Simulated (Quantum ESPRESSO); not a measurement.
**Run report: HfC, band-structure run (part 1 of 2)**

HfC (Fm-3m, 2 atoms in the cell), computed with Kohn-Sham DFT of a periodic cell, PBE with XDM, JTH 2.0 PBE, no spin polarisation (Quantum ESPRESSO 7.5).

The structure derives from an entry of the Crystallography Open Database.

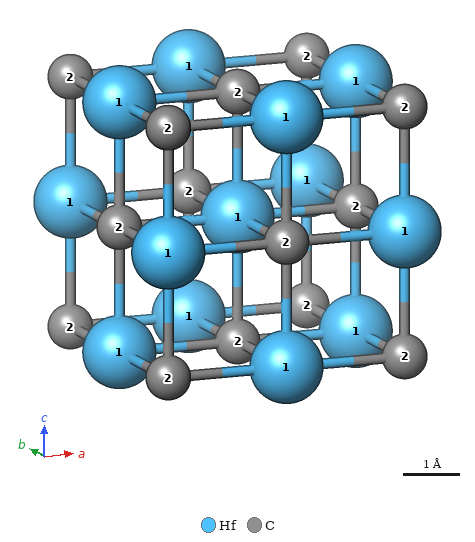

Figure 1. The input geometry (ball-and-stick view of the cell 4 times as large as that of the calculation, set on its symmetry axes, seen slightly off an axis; atoms are numbered from 1 in the order of the input). An atom can appear more than once, as a periodic image.

**The input**
```
&CONTROL
  calculation = 'scf'
  prefix = 'pwscf'
  outdir = './tmp'
  pseudo_dir = './pseudo'
  tprnfor = .true.
  tstress = .true.
  disk_io = 'low'
/
&SYSTEM
  ibrav = 0
  nat = 2
  ntyp = 2
  ecutwfc = 36
  ecutrho = 216
  nbnd = 14
  occupations = 'fixed'
  vdw_corr = 'xdm'
/
&ELECTRONS
  conv_thr = 4d-10
  electron_maxstep = 120
  mixing_beta = 0.5
/
ATOMIC_SPECIES
Hf   178.4900 Hf.GGA_PBE-JTH.UPF
C     12.0110 C.GGA_PBE-JTH.UPF
CELL_PARAMETERS angstrom
   0.0000000000    2.3250000000    2.3250000000
   2.3250000000    0.0000000000    2.3250000000
   2.3250000000    2.3250000000    0.0000000000
ATOMIC_POSITIONS crystal
Hf     0.5000000000    0.5000000000    0.5000000000
C      0.0000000000    0.0000000000    0.0000000000
K_POINTS automatic
10 10 10 0 0 0
```

**File bands.in**
```
&CONTROL
  calculation = 'bands'
  prefix = 'pwscf'
  outdir = './tmp'
  pseudo_dir = './pseudo'
  disk_io = 'low'
  verbosity = 'high'
/
&SYSTEM
  ibrav = 0
  nat = 2
  ntyp = 2
  ecutwfc = 36
  ecutrho = 216
  nbnd = 14
  occupations = 'fixed'
  vdw_corr = 'xdm'
/
&ELECTRONS
  conv_thr = 1d-08
  electron_maxstep = 120
  mixing_beta = 0.5
  diago_full_acc = .true.
/
ATOMIC_SPECIES
Hf   178.4900 Hf.GGA_PBE-JTH.UPF
C     12.0110 C.GGA_PBE-JTH.UPF
CELL_PARAMETERS angstrom
   0.0000000000    2.3250000000    2.3250000000
   2.3250000000    0.0000000000    2.3250000000
   2.3250000000    2.3250000000    0.0000000000
ATOMIC_POSITIONS crystal
Hf     0.5000000000    0.5000000000    0.5000000000
C      0.0000000000    0.0000000000    0.0000000000
K_POINTS crystal
60
 0.0000000000  0.0000000000  0.0000000000 1
 0.0625000000  0.0000000000  0.0625000000 1
 0.1250000000  0.0000000000  0.1250000000 1
 0.1875000000  0.0000000000  0.1875000000 1
 0.2500000000  0.0000000000  0.2500000000 1
 0.3125000000  0.0000000000  0.3125000000 1
 0.3750000000  0.0000000000  0.3750000000 1
 0.4375000000  0.0000000000  0.4375000000 1
 0.5000000000  0.0000000000  0.5000000000 1
 0.5000000000  0.0625000000  0.5625000000 1
 0.5000000000  0.1250000000  0.6250000000 1
 0.5000000000  0.1875000000  0.6875000000 1
 0.5000000000  0.2500000000  0.7500000000 1
 0.4375000000  0.3125000000  0.7500000000 1
 0.3750000000  0.3750000000  0.7500000000 1
 0.3375000000  0.3375000000  0.6750000000 1
 0.3000000000  0.3000000000  0.6000000000 1
 0.2625000000  0.2625000000  0.5250000000 1
 0.2250000000  0.2250000000  0.4500000000 1
 0.1875000000  0.1875000000  0.3750000000 1
 0.1500000000  0.1500000000  0.3000000000 1
 0.1125000000  0.1125000000  0.2250000000 1
 0.0750000000  0.0750000000  0.1500000000 1
 0.0375000000  0.0375000000  0.0750000000 1
 0.0000000000  0.0000000000  0.0000000000 1
 0.0625000000  0.0625000000  0.0625000000 1
 0.1250000000  0.1250000000  0.1250000000 1
 0.1875000000  0.1875000000  0.1875000000 1
 0.2500000000  0.2500000000  0.2500000000 1
 0.3125000000  0.3125000000  0.3125000000 1
 0.3750000000  0.3750000000  0.3750000000 1
 0.4375000000  0.4375000000  0.4375000000 1
 0.5000000000  0.5000000000  0.5000000000 1
 0.5250000000  0.4500000000  0.5250000000 1
 0.5500000000  0.4000000000  0.5500000000 1
 0.5750000000  0.3500000000  0.5750000000 1
 0.6000000000  0.3000000000  0.6000000000 1
 0.6250000000  0.2500000000  0.6250000000 1
 0.5833333333  0.2500000000  0.6666666667 1
 0.5416666667  0.2500000000  0.7083333333 1
 0.5000000000  0.2500000000  0.7500000000 1
 0.5000000000  0.2857142857  0.7142857143 1
 0.5000000000  0.3214285714  0.6785714286 1
 0.5000000000  0.3571428571  0.6428571429 1
 0.5000000000  0.3928571429  0.6071428571 1
 0.5000000000  0.4285714286  0.5714285714 1
 0.5000000000  0.4642857143  0.5357142857 1
 0.5000000000  0.5000000000  0.5000000000 1
 0.4821428571  0.4821428571  0.5357142857 1
 0.4642857143  0.4642857143  0.5714285714 1
 0.4464285714  0.4464285714  0.6071428571 1
 0.4285714286  0.4285714286  0.6428571429 1
 0.4107142857  0.4107142857  0.6785714286 1
 0.3928571429  0.3928571429  0.7142857143 1
 0.3750000000  0.3750000000  0.7500000000 1
 0.6250000000  0.2500000000  0.6250000000 1
 0.5937500000  0.1875000000  0.5937500000 1
 0.5625000000  0.1250000000  0.5625000000 1
 0.5312500000  0.0625000000  0.5312500000 1
 0.5000000000  0.0000000000  0.5000000000 1
```

Hardware: 1 thread of AMD EPYC (Zen 3), 24 GiB of memory available, shared host.

Command:
```bash
OMP_NUM_THREADS=1 pw.x -in pw.in > pw.out
OMP_NUM_THREADS=1 pw.x -in bands.in > bands.out
```

**Output**
```
This program is part of the open-source Quantum ESPRESSO suite
     for quantum simulation of materials; please cite
         "P. Giannozzi et al., J. Phys.:Condens. Matter 21 395502 (2009);
         "P. Giannozzi et al., J. Phys.:Condens. Matter 29 465901 (2017);
         "P. Giannozzi et al., J. Chem. Phys. 152 154105 (2020);
          URL
     in publications or presentations arising from this work. More details at

     file Hf.GGA_PBE-JTH.UPF: wavefunction(s)  5S 5P 6P 5D 0D renormalized
     file C.GGA_PBE-JTH.UPF: wavefunction(s)  0S 2P 0P renormalized
     Message from routine setup:
     using ibrav=0 with symmetry is DISCOURAGED, use correct ibrav instead

     G-vector sticks info
     --------------------
     sticks:   dense  smooth     PW     G-vecs:    dense   smooth      PW
     Sum         583     379    121                 9185     4957     941

     Using Slab Decomposition

     bravais-lattice index     =            0
     lattice parameter (alat)  =       6.2135  a.u.
     unit-cell volume          =     169.6272 (a.u.)^3
     number of atoms/cell      =            2
     number of atomic types    =            2
     number of electrons       =        16.00
     number of Kohn-Sham states=           14
     kinetic-energy cutoff     =      36.0000  Ry
     charge density cutoff     =     216.0000  Ry
     scf convergence threshold =      4.0E-10
     mixing beta               =       0.5000
     number of iterations used =            8  plain     mixing
     Exchange-correlation= SLA PW PBX PBC
                           (   1   4   3   4   0   0   0)

     celldm(1)=   6.213507  celldm(2)=   0.000000  celldm(3)=   0.000000
     celldm(4)=   0.000000  celldm(5)=   0.000000  celldm(6)=   0.000000

     crystal axes: (cart. coord. in units of alat)
               a(1) = (   0.000000   0.707107   0.707107 )
               a(2) = (   0.707107   0.000000   0.707107 )
               a(3) = (   0.707107   0.707107   0.000000 )

     reciprocal axes: (cart. coord. in units 2 pi/alat)
               b(1) = ( -0.707107  0.707107  0.707107 )
               b(2) = (  0.707107 -0.707107  0.707107 )
               b(3) = (  0.707107  0.707107 -0.707107 )

     PseudoPot. # 1 for Hf read from file:
     Hf.GGA_PBE-JTH.UPF
     Pseudo is Projector augmented-wave + core cor, Zval = 12.0
     Generated using ATOMPAW code
     Shape of augmentation charge: SINC**2
     Using radial grid of 1119 points,  6 beta functions with:
                l(1) =   0
                l(2) =   0
                l(3) =   1
                l(4) =   1
                l(5) =   2
                l(6) =   2
     Q(r) pseudized with 0 coefficients

     PseudoPot. # 2 for C  read from file:
     C.GGA_PBE-JTH.UPF
     Pseudo is Projector augmented-wave + core cor, Zval =  4.0
     Generated using ATOMPAW code
     Shape of augmentation charge: SINC**2
     Using radial grid of  920 points,  4 beta functions with:
                l(1) =   0
                l(2) =   0
                l(3) =   1
                l(4) =   1
     Q(r) pseudized with 0 coefficients

     atomic species   valence    mass     pseudopotential
     Hf               12.00   178.49000     Hf( 1.00)
     C                 4.00    12.01100     C ( 1.00)

     48 Sym. Ops., with inversion, found

   Cartesian axes

     site n.     atom                  positions (alat units)
         1        Hf     tau(   1) = (   0.7071068   0.7071068   0.7071068  )
         2        C      tau(   2) = (   0.0000000   0.0000000   0.0000000  )

     number of k points=    47
                       cart. coord. in units 2pi/alat
        k(    1) = (   0.0000000   0.0000000   0.0000000), wk =   0.0020000
        k(    2) = (   0.0707107   0.0707107  -0.0707107), wk =   0.0160000
        k(    3) = (   0.1414214   0.1414214  -0.1414214), wk =   0.0160000
        k(    4) = (   0.2121320   0.2121320  -0.2121320), wk =   0.0160000
        k(    5) = (   0.2828427   0.2828427  -0.2828427), wk =   0.0160000
        k(    6) = (  -0.3535534  -0.3535534   0.3535534), wk =   0.0080000
        k(    7) = (   0.1414214  -0.0000000   0.0000000), wk =   0.0120000
        k(    8) = (   0.2121320   0.0707107  -0.0707107), wk =   0.0480000
        k(    9) = (   0.2828427   0.1414214  -0.1414214), wk =   0.0480000
        k(   10) = (   0.3535534   0.2121320  -0.2121320), wk =   0.0480000
        k(   11) = (  -0.2828427  -0.4242641   0.4242641), wk =   0.0480000
        k(   12) = (  -0.2121320  -0.3535534   0.3535534), wk =   0.0480000
        k(   13) = (  -0.1414214  -0.2828427   0.2828427), wk =   0.0480000
        k(   14) = (  -0.0707107  -0.2121320   0.2121320), wk =   0.0480000
        k(   15) = (   0.0000000  -0.1414214   0.1414214), wk =   0.0240000
        k(   16) = (   0.2828427  -0.0000000   0.0000000), wk =   0.0120000
        k(   17) = (   0.3535534   0.0707107  -0.0707107), wk =   0.0480000
        k(   18) = (   0.4242641   0.1414214  -0.1414214), wk =   0.0480000
        k(   19) = (  -0.2121320  -0.4949747   0.4949747), wk =   0.0480000
        k(   20) = (  -0.1414214  -0.4242641   0.4242641), wk =   0.0480000
        k(   21) = (  -0.0707107  -0.3535534   0.3535534), wk =   0.0480000
        k(   22) = (   0.0000000  -0.2828427   0.2828427), wk =   0.0240000
        k(   23) = (   0.4242641   0.0000000  -0.0000000), wk =   0.0120000
        k(   24) = (   0.4949747   0.0707107  -0.0707107), wk =   0.0480000
        k(   25) = (  -0.1414214  -0.5656854   0.5656854), wk =   0.0480000
        k(   26) = (  -0.0707107  -0.4949747   0.4949747), wk =   0.0480000
        k(   27) = (  -0.0000000  -0.4242641   0.4242641), wk =   0.0240000
        k(   28) = (   0.5656854  -0.0000000   0.0000000), wk =   0.0120000
        k(   29) = (  -0.0707107  -0.6363961   0.6363961), wk =   0.0480000
        k(   30) = (   0.0000000  -0.5656854   0.5656854), wk =   0.0240000
        k(   31) = (  -0.7071068   0.0000000   0.0000000), wk =   0.0060000
        k(   32) = (   0.2828427   0.1414214   0.0000000), wk =   0.0480000
        k(   33) = (   0.3535534   0.2121320  -0.0707107), wk =   0.0960000
        k(   34) = (  -0.2828427  -0.4242641   0.5656854), wk =   0.0960000
        k(   35) = (  -0.2121320  -0.3535534   0.4949747), wk =   0.0480000
        k(   36) = (   0.4242641   0.1414214  -0.0000000), wk =   0.0480000
        k(   37) = (  -0.2121320  -0.4949747   0.6363961), wk =   0.0960000
        k(   38) = (  -0.1414214  -0.4242641   0.5656854), wk =   0.0960000
        k(   39) = (  -0.0707107  -0.3535534   0.4949747), wk =   0.0960000
        k(   40) = (   0.0000000  -0.2828427   0.4242641), wk =   0.0480000
        k(   41) = (  -0.1414214  -0.5656854   0.7071068), wk =   0.0480000
        k(   42) = (  -0.0707107  -0.4949747   0.6363961), wk =   0.0960000
        k(   43) = (  -0.0000000  -0.4242641   0.5656854), wk =   0.0480000
        k(   44) = (  -0.7071068   0.1414214   0.0000000), wk =   0.0240000
        k(   45) = (  -0.1414214  -0.4242641   0.7071068), wk =   0.0480000
        k(   46) = (  -0.0707107  -0.3535534   0.6363961), wk =   0.0480000
        k(   47) = (  -0.7071068   0.2828427   0.0000000), wk =   0.0240000

     Dense  grid:     9185 G-vectors     FFT dimensions: (  30,  30,  30)

     Smooth grid:     4957 G-vectors     FFT dimensions: (  24,  24,  24)

     Check: negative core charge=   -0.000018

     Initial potential from superposition of free atoms

     starting charge      15.9980, renormalised to      16.0000
     Starting wfcs are   26 randomized atomic wfcs

     Self-consistent Calculation

     iteration #  1     ecut=    36.00 Ry     beta= 0.50
     Davidson diagonalization with overlap
     ethr =  1.00E-02,  avg # of iterations =  2.1

     total energy              =    -714.56347748 Ry
     estimated scf accuracy    <       0.61682856 Ry

     iteration #  2     ecut=    36.00 Ry     beta= 0.50
     Davidson diagonalization with overlap
     ethr =  3.86E-03,  avg # of iterations =  2.1

     total energy              =    -714.75187611 Ry
     estimated scf accuracy    <       0.27320726 Ry

     iteration #  3     ecut=    36.00 Ry     beta= 0.50
     Davidson diagonalization with overlap
     ethr =  1.71E-03,  avg # of iterations =  1.4

     total energy              =    -714.79641164 Ry
     estimated scf accuracy    <       0.00317788 Ry

     iteration #  4     ecut=    36.00 Ry     beta= 0.50
     Davidson diagonalization with overlap
     ethr =  1.99E-05,  avg # of iterations =  3.1

     total energy              =    -714.79705996 Ry
     estimated scf accuracy    <       0.00058015 Ry

     iteration #  5     ecut=    36.00 Ry     beta= 0.50
     Davidson diagonalization with overlap
     ethr =  3.63E-06,  avg # of iterations =  1.6

     total energy              =    -714.79709122 Ry
     estimated scf accuracy    <       0.00007102 Ry

     iteration #  6     ecut=    36.00 Ry     beta= 0.50
     Davidson diagonalization with overlap
     ethr =  4.44E-07,  avg # of iterations =  2.0

     total energy              =    -714.79709512 Ry
     estimated scf accuracy    <       0.00000675 Ry

     iteration #  7     ecut=    36.00 Ry     beta= 0.50
     Davidson diagonalization with overlap
     ethr =  4.22E-08,  avg # of iterations =  2.0

     total energy              =    -714.79709619 Ry
     estimated scf accuracy    <       0.00000002 Ry

     iteration #  8     ecut=    36.00 Ry     beta= 0.50
     Davidson diagonalization with overlap
     ethr =  1.15E-10,  avg # of iterations =  3.9

     total energy              =    -714.79709621 Ry
     estimated scf accuracy    <          3.7E-09 Ry

     iteration #  9     ecut=    36.00 Ry     beta= 0.50
     Davidson diagonalization with overlap
     ethr =  2.31E-11,  avg # of iterations =  1.0

     total energy              =    -714.79709621 Ry
     estimated scf accuracy    <          3.8E-09 Ry

     iteration # 10     ecut=    36.00 Ry     beta= 0.50
     Davidson diagonalization with overlap
     ethr =  2.31E-11,  avg # of iterations =  2.0

     End of self-consistent calculation

          k = 0.0000 0.0000 0.0000 (   609 PWs)   bands (ev):

   -45.2687 -13.6987 -13.6987 -13.6987   3.5473  16.8592  16.8592  16.8592
    17.2444  17.2444  17.2444  19.2455  19.2455  22.6721

          k = 0.0707 0.0707-0.0707 (   612 PWs)   bands (ev):

   -45.2648 -13.7674 -13.7053 -13.7053   3.7958  15.4852  15.8685  15.8685
    17.6534  17.6534  18.0162  20.3470  20.3470  23.2219
```

The Quantum ESPRESSO run behind this (2 atoms in its input) took 14 s of wall time on one thread of AMD EPYC 7B13 (Zen 3). The machine was shared with other jobs, which can slow a run.
